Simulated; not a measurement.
**NaF (Fm-3m):Na_i (8-fold void), thermodynamic levels from a 54-atom cell**

Charge states of Na_i (8-fold void) in NaF (Fm-3m), set against the band edges. Model: a cell of 54 host atoms with 1 Na put in.

Calculated with an electronic-structure code; place-levels on HSE06 runs: charge-transition levels and formation energies with image-charge correction and potential alignment at the atomic sites.

### Step 1. Starting point

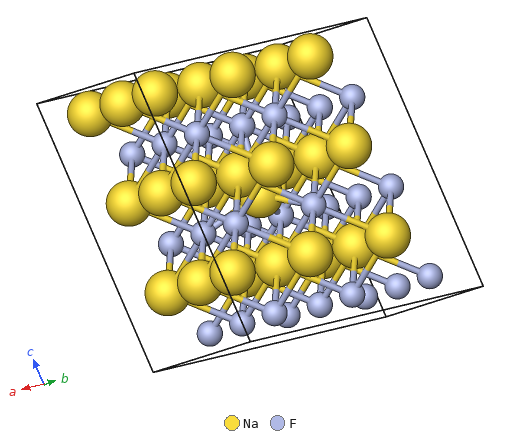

The cell as given, from a free direction (sodium yellow, fluorine light blue). Bonds to atoms that aren't drawn are left out.

The cell holds 55 atoms: 28 Na and 27 F. Its edges and angles: a = 9.816 Å, b = 9.816 Å, c = 9.816 Å, α = 60.0°, β = 60.0°, γ = 60.0°. It derives from NaF (space group Fm-3m). Nearest the centre at fractional (0.250, 0.250, 0.917): Na55 at 0.00 Å, Na25 at 2.00 Å, F2 at 2.00 Å, Na7 at 2.00 Å, Na19 at 2.00 Å, F12 at 2.00 Å, F24 at 2.00 Å, F6 at 2.00 Å.

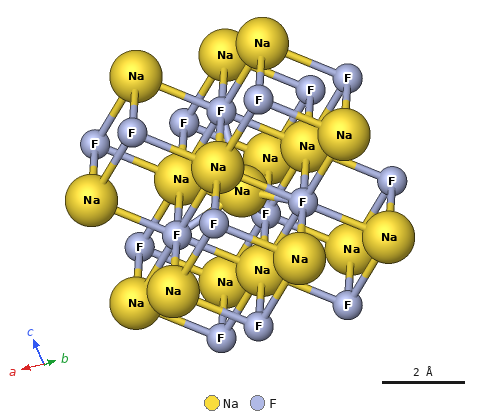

The atoms within 5 Å of the centre.

Coordinates:

```xyz
55
Lattice="0.0000 6.9412 6.9412 6.9412 0.0000 6.9412 6.9412 6.9412 0.0000" Properties=species:S:1:pos:R:3 pbc="T T T"
Na    0.0000    0.0000    0.0000
F     2.3137    2.3137    2.3137
Na    2.3137    2.3137    0.0000
F     4.6275    4.6275    2.3137
Na    4.6275    4.6275    0.0000
F     6.9412    6.9412    2.3137
Na    2.3137    0.0000    2.3137
F     4.6275    2.3137    4.6275
Na    4.6275    2.3137    2.3137
F     6.9412    4.6275    4.6275
Na    6.9412    4.6275    2.3137
F     9.2550    6.9412    4.6275
Na    4.6275    0.0000    4.6275
F     6.9412    2.3137    6.9412
Na    6.9412    2.3137    4.6275
F     9.2550    4.6275    6.9412
Na    9.2550    4.6275    4.6275
F    11.5687    6.9412    6.9412
Na    0.0000    2.3137    2.3137
F     2.3137    4.6275    4.6275
Na    2.3137    4.6275    2.3137
F     4.6275    6.9412    4.6275
Na    4.6275    6.9412    2.3137
F     6.9412    9.2550    4.6275
Na    2.3137    2.3137    4.6275
F     4.6275    4.6275    6.9412
Na    4.6275    4.6275    4.6275
F     6.9412    6.9412    6.9412
Na    6.9412    6.9412    4.6275
F     9.2550    9.2550    6.9412
Na    4.6275    2.3137    6.9412
F     6.9412    4.6275    9.2550
Na    6.9412    4.6275    6.9412
F     9.2550    6.9412    9.2550
Na    9.2550    6.9412    6.9412
F    11.5687    9.2550    9.2550
Na    0.0000    4.6275    4.6275
F     2.3137    6.9412    6.9412
Na    2.3137    6.9412    4.6275
F     4.6275    9.2550    6.9412
Na    4.6275    9.2550    4.6275
F     6.9412   11.5687    6.9412
Na    2.3137    4.6275    6.9412
F     4.6275    6.9412    9.2550
Na    4.6275    6.9412    6.9412
F     6.9412    9.2550    9.2550
Na    6.9412    9.2550    6.9412
F     9.2550   11.5687    9.2550
Na    4.6275    4.6275    9.2550
F     6.9412    6.9412   11.5687
Na    6.9412    6.9412    9.2550
F     9.2550    9.2550   11.5687
Na    9.2550    9.2550    9.2550
F    11.5687   11.5687   11.5687
Na    8.0981    8.0981    3.4706
```

Known beforehand: the electronic dielectric constant, 1.90, and the static one, 5.29, computed on the host (DFPT, PBEsol).

The cell's shortest repeat is 9.8 Å.

### Step 2. What was run first

A transition level is the Fermi level at which two charge states cost the same, so each charge needs its own total energy, at its own relaxed structure.

Each atom starts 0.05 Å or so off its site in a random direction: a symmetric start keeps its symmetry, and would miss off-centre moves and Jahn–Teller distortions. Forces are taken at one point at (¼, ¼, ¼). The cell holds 1 electron more than the neutral one, with a uniform background that keeps it neutral on the whole.

One state's input; the others differ in charge, spin, start and seed, and in occupations where the table says so.

qm1.relax/input.yaml reads:

```yaml
crystal:
  lattice:
    - [0.0, 2.31374787, 2.31374787]
    - [2.31374787, 0.0, 2.31374787]
    - [2.31374787, 2.31374787, 0.0]
  atoms:
    - { symbol: Na, position: [0.0, 0.0, 0.0] }
    - { symbol: F, position: [0.5, 0.5, 0.5] }
  supercell: [3, 3, 3]
  defects: [{ interstitial: { symbol: Na, position: [0.25, 0.25, 0.916667] } }]
total_charge: -1
basis:
  ecutwfc: 420
  xc_grid: 2
hamiltonian:
  xc: pbesol
kpoints:
  mp_grid: { grid: [1, 1, 1], shift: [0.25, 0.25, 0.25] }
scf:
  occupations: { method: fixed }
  max_iter: 100
output:
  forces: true
  charged_corrections:
    epsilon: 1.9
    static_epsilon: 5.29
    defect_position: [0.25, 0.25, 0.916667]
relax:
  f_tol: 0.02
  max_steps: 60
  random_displacement: { amplitude: 0.05, seed: 7741 }
checkpoint:
  write: "../qm1.relax.run"
  compress: false
  write_wavefunctions: true
  write_every: 100000
```

The run is started by

```sh
> dft run input.yaml --threads 32 --pin off --max-ram 84787MiB --backend cuda --events-out ev --progress --plain --runs-dir out --max-vram 78GiB
```

Exact exchange opens the gap and lessens the self-interaction that spreads bound carriers; this run is a single point that starts from the saved hybrid relaxation.

The run of this state that the levels use, under HSE06:

qm1.hybq/input.yaml reads:

```yaml
crystal:
  checkpoint: "../qm1.hrelax.run"
  host: checkpoint
total_charge: -1
basis:
  ecutwfc: 420
  xc_grid: 2
hamiltonian:
  xc: hse06
kpoints:
  mp_grid: { grid: [1, 1, 1], shift: [0.25, 0.25, 0.25] }
scf:
  occupations: { method: fixed }
  max_iter: 100
output:
  forces: true
  charged_corrections:
    epsilon: 1.9
    static_epsilon: 5.29
    defect_position: [0.25, 0.25, 0.916667]
  eigenvalues: true
checkpoint:
  read: "../qm1.hrelax.run"
  write: "../qm1.hybq.run"
  compress: false
  write_wavefunctions: false
  write_every: 100000
```

Relaxations under PBEsol at one point at (¼, ¼, ¼); times on 1 × NVIDIA GB200 with 32 threads of Arm Neoverse V2, shared host:

| charge | moment (μB) | occupations | outcome | steps | largest displacement against the far atoms (Å) | time |
| --- | --- | --- | --- | --- | --- | --- |
| −1 | 0 | fixed | converged | 5 | 0.41 | 2.5 s |
| 0 | 1 | fixed | converged | 5 | 0.40 | 3.1 s |
| +1 | 0 | fixed | converged | 5 | 0.40 | 2.4 s |

Relaxations under HSE06 at the zone centre alone; times on 1 × NVIDIA GB200 with 32 threads of Arm Neoverse V2, shared host:

| charge | moment (μB) | occupations | outcome | steps | largest displacement against the far atoms (Å) | time |
| --- | --- | --- | --- | --- | --- | --- |
| −1 | 0 | fixed | converged | 1 | 0.41 | 2.9 s |
| 0 | 1 | fixed | converged | 1 | 0.40 | 4 s |
| +1 | 0 | fixed | converged | 1 | 0.40 | 2.8 s |

Single points under HSE06 at one point at (¼, ¼, ¼); times on 1 × NVIDIA GB200 with 32 threads of Arm Neoverse V2, shared host:

| charge | moment (μB) | occupations | outcome | time |
| --- | --- | --- | --- | --- |
| −1 | 0 | fixed | converged | 4.6 s |
| 0 | 1 | fixed | converged | 7.7 s |
| +1 | 0 | fixed | converged | 4.5 s |

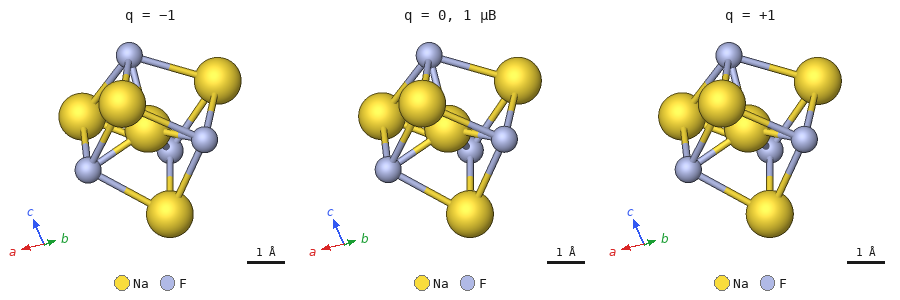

The structures near the centre after relaxation with PBEsol, by charge.

Distances (Å) from Na55 to the nearest atoms after relaxation with PBEsol:

| charge | moment (μB) | 1. | 2. | 3. | 4. | 5. | 6. |
| --- | --- | --- | --- | --- | --- | --- | --- |
| −1 | 0 | F 2.07 | F 2.07 | F 2.07 | F 2.07 | Na 2.40 | Na 2.40 |
| 0 | 1 | F 2.06 | F 2.06 | F 2.06 | F 2.06 | Na 2.40 | Na 2.40 |
| +1 | 0 | F 2.04 | F 2.04 | F 2.04 | F 2.04 | Na 2.39 | Na 2.39 |

### Step 3. Placing the levels, HSE06, the zone centre alone

Exact exchange opens the gap and lessens the self-interaction that spreads bound carriers; this run is a single point that starts from the saved hybrid relaxation.

qm1.hyb/input.yaml, as its differences from qm1.hybq/input.yaml of step 2:

```diff
@@ -10,3 +10,3 @@
 kpoints:
-  mp_grid: { grid: [1, 1, 1], shift: [0.25, 0.25, 0.25] }
+  mp_grid: { grid: [1, 1, 1] }
 scf:
@@ -21,5 +21,6 @@
   eigenvalues: true
+  eigenstates: { localisation: true }
 checkpoint:
   read: "../qm1.hrelax.run"
-  write: "../qm1.hybq.run"
+  write: "../qm1.hyb.run"
   compress: false
```

The job ended after 2.5 s (1 × NVIDIA GB200 with 32 threads of Arm Neoverse V2, shared host; peak memory 1.3 GiB).

levels.hyb.yaml reads:

```yaml
host:
  run: host.hyb.run
states: [qm1.hyb.run, q0_M1.hyb.run, qp1.hyb.run]
geometry_from:
  qm1.hyb.run: qm1.hrelax.run
  q0_M1.hyb.run: q0_M1.hrelax.run
  qp1.hyb.run: qp1.hrelax.run
chemical_potentials:
  Na:
    energy: -1486.539577
    dataset: "<sha256 of the dataset>"
```

The run is started by

```sh
> dft place-levels levels.hyb.yaml -- --threads 32 --pin off --max-ram 84787MiB
```

Numbers of over 12 decimals in the logs are rounded to 6 here.

The program printed:

```text
(+1/0) 7.770 eV above the valence edge, 0.739 eV under the conduction edge
(0/-1) 8.393 eV above the valence edge, 0.116 eV under the conduction edge
formation energy of charge +1: -3.918 eV with the Fermi level at the valence edge
formation energy of charge 0: +3.853 eV with the Fermi level at the valence edge
formation energy of charge -1: +12.246 eV with the Fermi level at the valence edge
  edges by hse06, gap 8.509 eV; the host is sampled to repeats of 9.82 Å
[... the lines on each state left out ...]
```

Run time: 0.16 s. Hardware: 32 threads.

Under HSE06 the gap is 8.51 eV, (+1/0) 7.77, (0/−1) 8.39 eV.

### Step 4. place-levels, HSE06, one point at (¼, ¼, ¼)

A charged cell interacts with its images and the background, and its potential has another zero than the host's. place-levels removes the first by a point-charge model, screened by the static dielectric constant since the ions have relaxed around the charge, and the second by comparing potentials at atoms far from the defect.

The host is a run of the defect-free crystal in the same cutoffs, grids and k-points, so that basis and sampling errors cancel in part in the differences. The host is run in a cell of 2 atoms on a matching mesh. Its band edges are searched through the zone by a band path, so the gap is smaller than, or equal to, that on the mesh. Chemical potentials are energies per atom of Na (bcc), run with the same functional and cutoff.

levels.hybq.yaml reads:

```yaml
host:
  run: host.hybq.run
states: [qm1.hybq.run, q0_M1.hybq.run, qp1.hybq.run]
geometry_from:
  qm1.hybq.run: qm1.hrelax.run
  q0_M1.hybq.run: q0_M1.hrelax.run
  qp1.hybq.run: qp1.hrelax.run
chemical_potentials:
  Na:
    energy: -1486.539577
    dataset: "<sha256 of the dataset>"
```

The run is started by

```sh
> dft place-levels levels.hybq.yaml -- --threads 32 --pin off --max-ram 84787MiB
```

The program printed:

```text
[... repeated set-up lines and file paths are left out, and long positions are rounded to six places ...]
(+1/0) 8.009 eV above the valence edge, 0.495 eV under the conduction edge
(0/-1) 8.558 eV above the valence edge (+8.643 eV without the band-filling correction), in the conduction band
formation energy of charge +1: -3.916 eV with the Fermi level at the valence edge
formation energy of charge 0: +4.093 eV with the Fermi level at the valence edge
formation energy of charge -1: +12.652 eV with the Fermi level at the valence edge
  edges by hse06, gap 8.504 eV; the host is sampled to repeats of 9.82 Å
  the defect's cells are sampled to repeats of 9.82 Å, like sampling
  charge +1: -63520.5364 eV with its correction of +0.690 eV, at epsilon 5.29, aligned at sites: +0.2400 eV, mean over 22 atomic sites at or beyond 4.91 Å from the defect at [0.2500, 0.2500, 0.9167], with +0.000000 for the charge's moments and without [...]
  charge 0: +0.000 eV for its dipole among its images, +0.000 omitted
  charge -1: -63505.1475 eV with its correction of +0.004 eV, at epsilon 5.29, aligned at sites: +0.4459 eV, mean over 22 atomic sites at or beyond 4.91 Å from the defect at [0.2500, 0.2500, 0.9167], with +0.000000 for the charge's moments and without [...]
  of the host: a hybrid's levels can ripple along a path where its exchange mesh is coarse, and an extremum then takes the crest, of which none of its warnings tells: converge the edges in the exchange mesh (kpoints.mp_grid)
  of states[2] (qp1.hybq.run): how wide its charge is, is not read beside other atoms or cores, and a band state would take no correction. [...]
  of states[1] (q0_M1.hybq.run): its alignment with the host at atomic sites is doubtful: the mean over the far sites moves by -0.1418 eV from their farther parts to their nearer, more than 0.05 eV. [...]
  of states[0] (qm1.hybq.run): how wide its charge is, is not read beside other atoms or cores, and a band state would take no correction. [...]
```

Elapsed: 0.14 s, on 32 threads.

Under HSE06 the gap is 8.50 eV, (+1/0) 8.01, (0/−1) 8.56 (outside the gap) (with band filling) eV; the stage before (HSE06, at other k-points) gave a gap of 8.51 eV and levels within 0.24 eV of these.

Levels between the charges placed, in eV above the valence top:

|  | gap (eV) | (+1/0) | (0/−1) |
| --- | --- | --- | --- |
| HSE06 | 8.50 | 8.01 | 8.56 |

Corrections by state:

| charge | moment (μB) | image terms and alignment (eV) | band filling (eV) | ε used | over the lowest of its charge, as the program ranks them, band filling apart (eV) |
| --- | --- | --- | --- | --- | --- |
| +1 | 0.0 | 0.690 | - | 5.29 | 0.000 |
| 0 | 1.0 | 0.000 | - | - | 0.000 |
| −1 | 0.0 | 0.004 | -0.085 | 5.29 | 0.000 |

From the program's caveats on the states, each cut to its opening words:

- charge +1, −1: how wide its charge is, is not read beside other atoms or cores, and a band state would take no correction
- charge +1: its alignment with the host at atomic sites is doubtful: the mean over the far sites moves by -0.1071 eV from their farther parts to their nearer, more than [...]
- charge +1: its displacements don't fall off away from the defect: farther atoms stand 0.021 Å off the host's places
- charge 0 (1 μB): its alignment with the host at atomic sites is doubtful: the mean over the far sites moves by -0.1418 eV from their farther parts to their nearer, more than [...]
- charge 0 (1 μB): its displacements don't fall off away from the defect: farther atoms stand 0.022 Å off the host's places
- charge 0 (1 μB), −1: flagged: gap may close across zone
- charge 0 (1 μB): flagged: stability check not made
- charge −1: a band-filling correction moves a carrier to the host's band edge, which changes its energy by -0.085 eV
- charge −1: its alignment with the host at atomic sites is doubtful: the mean over the far sites moves by -0.1714 eV from their farther parts to their nearer, more than [...]
- charge −1: its displacements don't fall off away from the defect: farther atoms stand 0.023 Å off the host's places

Chemical potentials of the elements' reference phases, run alike. Formation energies (elemental references), with the Fermi level at the valence top and at the conduction bottom (gap 8.50 eV):

| charge | at valence top (eV) | at conduction bottom (eV) | correction included (eV) |
| --- | --- | --- | --- |
| +1 | -3.92 | 4.59 | 0.69 |
| 0 | 4.09 | 4.09 | 0.00 |
| −1 | 12.65 | 4.15 | -0.08 |

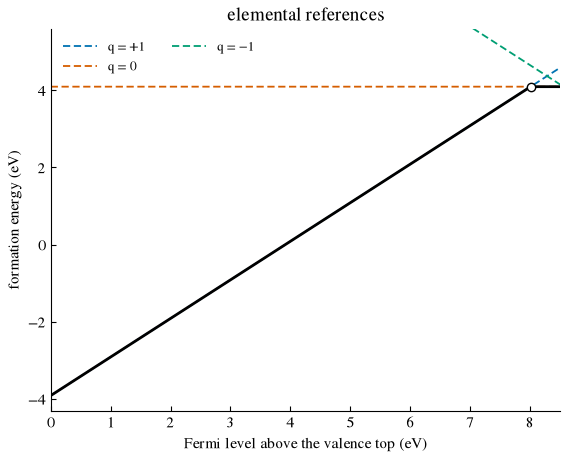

Formation energy against Fermi level; the thick line follows the lowest charge state and circles mark the transition levels.

Charge transition levels, in eV, zero at the valence-band top of the host:

|  | conduction bottom | valence top |
| --- | --- | --- |
| Na_i (8-fold void) | 8.50 | 0.00 |

|  | level | energy (eV) |
| --- | --- | --- |
| Na_i (8-fold void) | (+1/0) | 8.01 |
| Na_i (8-fold void) | (0/−1) | 8.56 |

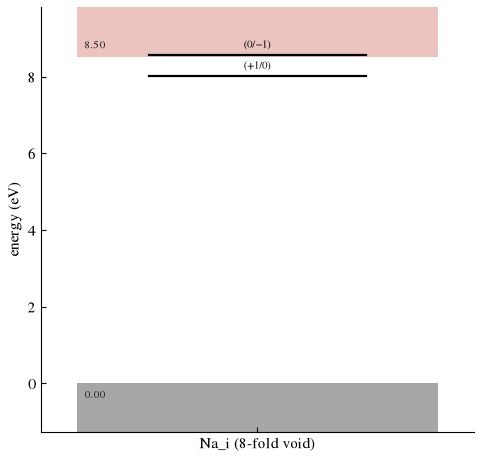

Charge transition levels. Shaded: valence and conduction bands.

### Step 5. place-levels, PBE0 form with 0.526 exact exchange

PBE0 form with 0.526 exact exchange on the same structure is run to see how far the result rests on the functional.

qm1.hyb2/input.yaml, as its differences from qm1.hyb/input.yaml of step 3:

```diff
@@ -8,3 +8,3 @@
 hamiltonian:
-  xc: hse06
+  xc: { preset: pbe0, exx: 0.526 }
 kpoints:
@@ -21,6 +21,5 @@
   eigenvalues: true
-  eigenstates: { localisation: true }
 checkpoint:
   read: "../qm1.hrelax.run"
-  write: "../qm1.hyb.run"
+  write: "../qm1.hyb2.run"
   compress: false
```

Run time: 3.7 s. Hardware: 1 × NVIDIA GB200 with 32 threads; peak memory 1.5 GiB.

levels.hyb2.yaml reads:

```yaml
host:
  run: host.hyb2.run
states: [qm1.hyb2.run, q0_M1.hyb2.run, qp1.hyb2.run]
geometry_from:
  qm1.hyb2.run: qm1.hrelax.run
  q0_M1.hyb2.run: q0_M1.hrelax.run
  qp1.hyb2.run: qp1.hrelax.run
```

The run is started by

```sh
> dft place-levels levels.hyb2.yaml -- --threads 32 --pin off --max-ram 84787MiB
```

The program printed:

```text
(+1/0) 11.002 eV above the valence edge, 1.631 eV under the conduction edge
(0/-1) 11.632 eV above the valence edge, 1.001 eV under the conduction edge
  edges by {"exchange":"pbe","correlation":"pbe","exx":{"coeff":0.526,"omega":null}}, gap 12.633 eV; the host is sampled to repeats of 9.82 Å
[... the lines on each state left out ...]
```

Elapsed: 0.15 s, on 32 threads.

Under PBE0 form with 0.526 exact exchange the gap is 12.63 eV, (+1/0) 11.00, (0/−1) 11.63 eV; the stage before (HSE06, at other k-points) gave a gap of 8.50 eV and levels within 3.07 eV of these.

### Step 6. Side by side

Levels between neighbouring charges, in eV above each run's own valence top:

|  | gap (eV) | (+1/0) | (0/−1) | GPU time a state at this stage (restarts are quicker than cold starts) |
| --- | --- | --- | --- | --- |
| HSE06, zone centre alone | 8.51 | 7.77 | 8.39 | 3.8 s |
| HSE06, (¼, ¼, ¼) | 8.50 | 8.01 | 8.56 | 5.6 s |
| PBE0 form with 0.526 exact exchange on HSE06 structures, zone centre alone | 12.63 | 11.00 | 11.63 | 4.8 s |

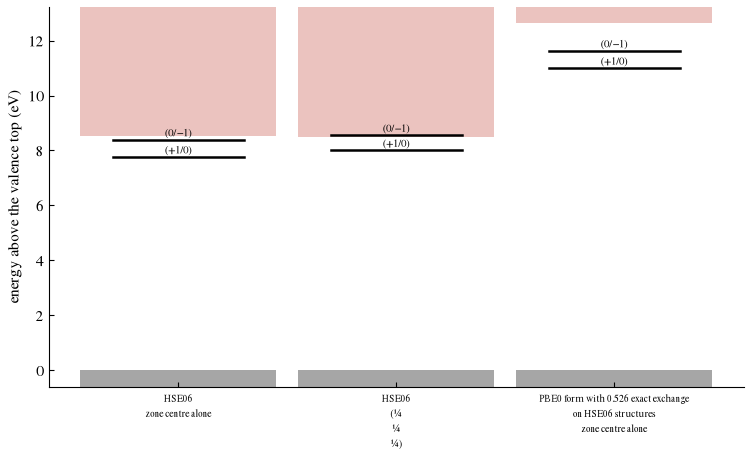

Levels between stable charges at each rung, each against its own band edges (shaded).

### Step 7. Results

```json
{
  "gap of the host": "8.50 eV (HSE06)",
  "level (plus 1/0)": "8.01 eV above the valence top",
  "level (0/minus 1)": "8.56 eV above the valence top, past the conduction bottom (8.64 eV above the valence top without the band-filling term)",
  "lowest of the charges placed, just above the valence top (0.02 eV)": "+1",
  "lowest of the charges placed, just below the conduction bottom (0.02 eV)": "0",
  "lowest formation energy at mid-gap of the charges run, elemental references": "0.34 eV"
}
```

What this shows: Of the charges placed (−1, 0 and +1), the lowest changes at 8.01 eV (+1/0) above the valence top, in a gap of 8.50 eV. (+1/0) lies nearer to a band edge than the share of the finite-size correction in it (0.69 eV), and that correction holds for a localised charge alone. Charges above +1 were not placed, so these runs say nothing of levels that involve them. States placed: +1 at 0 μB; 0 at 1 μB; −1 at 0 μB. Other spin states or structures, where not listed, weren't placed. The program finds carriers beyond a band edge of the host and adds a band-filling term at charge −1 (-0.08 eV); steps to such a charge show no bound level, and a defect level inside a band would be read the same way. Under HSE06, the change of sampling (the zone centre alone against one point at (¼, ¼, ¼)) moves a level by 0.24 eV, which is the scale of doubt on levels at the coarser sampling. The program doubts the alignment of potentials for at least one state, a sign that the cell is small. What this leaves open: one k-point off the zone centre stands for the whole zone; where a gas molecule sets a chemical potential or the host's formation energy, its binding is uncorrected.

[Logs are printed without paths, hosts, clocks, repeated set-up lines and the standing remarks that a program may print on its own settings, such as how far it seeks lower states.]

[Hosts, paths, dates, database ids (printed as entryN), source tags and the programs' standing remarks are cut or masked in the printed files.]

[Where a table of states has a column of steps, it counts the stored structures, which are thinned; the runs took as many ionic steps or more.]

[A defect's name tells the site on which it was built; relaxed atoms can leave that site.]

[For some hosts the program warned that the k-mesh of the response run may be too coarse for force constants and the static dielectric constant; such warnings are not shown here.]
